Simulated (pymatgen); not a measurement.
# X-ray and neutron powder patterns of CdS

CdS, cubic, space group Fm3̄m (No. 225); a = 5.506 Å (computed by DFT). The two patterns below are simulations from the same structure, for Co Kα₁ radiation (1.7890 Å) and neutrons of 1.494 Å (without magnetic scattering). The axis Q = 4π sin θ/λ doesn’t depend on the wavelength, so lines of the same planes stand at the same place.

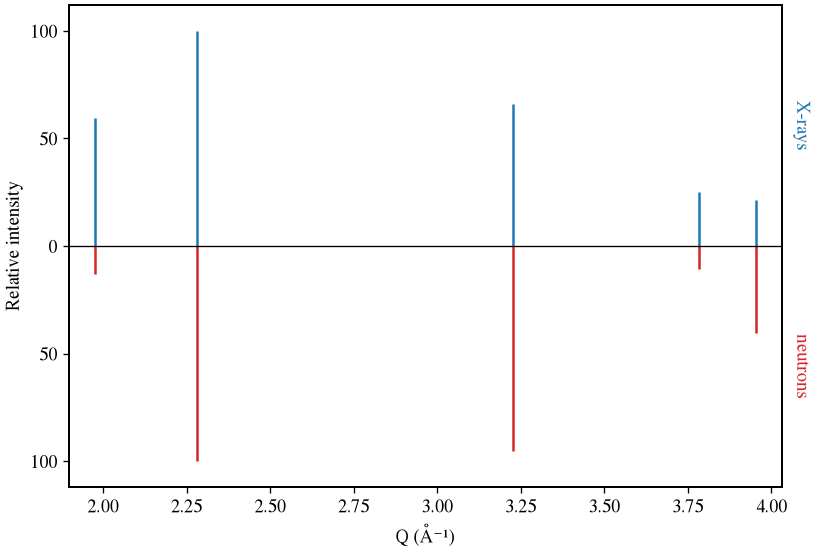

(200), at d = 2.753 Å, is the strongest line with both in the range shown. (220) goes from 66 % with X-rays to 95 % with neutrons. (111) goes from 60 % with X-rays to 13 % with neutrons. X-rays scatter from electrons, so Cd with 48 of them outweighs S with 16, and the atoms' scattering falls off towards high Q. Neutrons scatter from nuclei, without such a fall-off, and with scattering lengths that have nothing to do with the number of electrons: 4.9 fm for Cd and 2.8 fm for S. The X-ray pattern was computed with B factors of 0.3 to 0.6 Å², the neutron pattern with B factors of 1.2 to 1.7 Å². Both patterns are scaled to their strongest line in the range shown; lines under about 2 % are missing. This is not the usual form of CdS, which has the space group P6₃mc.

Run times and hardware (pymatgen, CdS), all on 1 thread of Arm Neoverse N1, shared host:

| run | wall time |
| --- | --- |
| X-ray powder pattern | 2.5 s |
| neutron powder pattern | 2 s |
